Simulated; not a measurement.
**Single-point calculation of W₂S₄ (charge −1)**

W₂S₄, charge −1, multiplicity 2, computed with UHF-MP2, frozen core/def2-TZVPD.

The geometry comes from this level: PBE-D4/def2-SVPD.

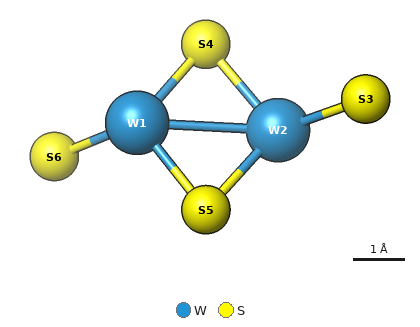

The structure as given in the input (ball-and-stick view, seen at a tilt; atoms are numbered from 1 in the order of the input). Sticks mark near contacts.

The input:
```yaml
crystal:
  periodic: [false, false, false]
  atoms:
    - {symbol: W, position_ang: [-0.247005, -1.279489, 0.537862]}
    - {symbol: W, position_ang: [0.248847, 1.284806, -0.484768]}
    - {symbol: S, position_ang: [0.645731, 3.264679, 0.356783]}
    - {symbol: S, position_ang: [-1.818573, 0.319555, 0.027205]}
    - {symbol: S, position_ang: [1.805110, -0.392030, 0.001441]}
    - {symbol: S, position_ang: [-0.634109, -3.197520, -0.438532]}
basis:
  gaussian: {orbitals: def2-TZVPD, initial_orbitals: start.molden}
total_charge: -1
magnetization: {spin_polarized: true, initial_magnetization: 1}
correlation: {method: mp2}
scf: {omitted_lower_state_checks: [starts]}
output: {orbitals: {seedname: orbitals}}
```

Hardware: 4 threads of Arm Neoverse V2, 23 GiB of memory available, shared host.

Launch command:
```bash
dft run in.yaml --threads 4 --pin off --events-out ev --progress --plain --max-ram 4787MiB
```

The program's output:
```
Functional definition: HF
  name "HF"
  cite "Fock, Z. Phys. 61, 126 (1930) doi:10.1007/BF01340294"
  parent pbe
  exchange = exact_x
  correlation = 0
these checks for a lower state are left out or cut short: starts
1860 factors; integrals over basis functions are off by at most 9.3e-4 eV
mean field evaluation 1: about -46888.8135 eV, gradient 3.1e1 eV
mean field evaluation 2: about -46890.6111 eV, gradient 2.6e0 eV
mean field evaluation 4: about -46891.0470 eV, gradient 1.7e-1 eV
mean field evaluation 8: about -46891.0621 eV, gradient 1.7e0 eV
mean field evaluation 16: about -46891.0922 eV, gradient 7.9e-3 eV
mean field -46891.09233989 eV, -1723.2158595669 hartree, gradient 5.7e-8 eV, S^2 2.457218; 0 other end points of the search recorded, 0 dependent functions left out
20 core orbitals not correlated: weight in the atoms' cores, before any rotation towards them, 1.000 or more for the frozen orbitals, at most 0.000 for the correlated occupied ones
reference -46891.09233989 eV, -1723.2158595669 hartree; 27, 26 occupied and 223, 224 virtual orbitals, 1860 factors
second order -39.46658389 eV of doubles, -0.00000000 eV of singles
Total energy: -46930.55892378 eV, -1724.6662297735 hartree
Checks for a lower state left out: starts
```

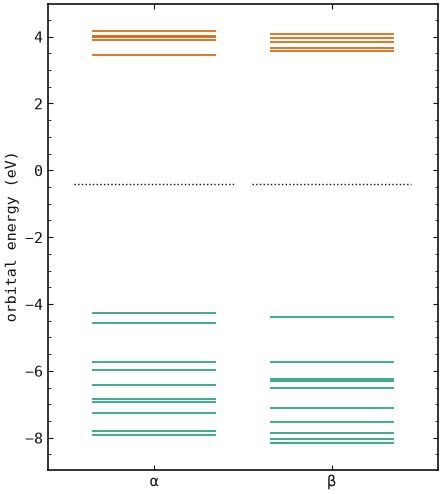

Orbital energies near the frontier for α and β spins; the dotted line parts filled from empty levels, and levels within 0.02 eV of each other stand side by side. α: highest filled −4.28 eV, lowest empty 3.44 eV, 7.72 eV apart; β: highest filled −4.40 eV, lowest empty 3.57 eV, 7.97 eV apart.

Summary:

| quantity | value |
| --- | --- |
| outcome | converged |
| total energy | −46930.5589 eV |
| mean-field energy | −46891.0923 eV |
| ⟨S²⟩ | 2.457 |
| SCF solution under orbital rotations | stable |
| HOMO (either spin) | −4.28 eV |
| LUMO (either spin) | 3.44 eV |
| wall time | 39 s (CPU time 2.5 min) |
| peak memory | 1.2 GiB |

⟨S²⟩ is 2.46 against 0.75 for a pure state: the solution is spin-contaminated.
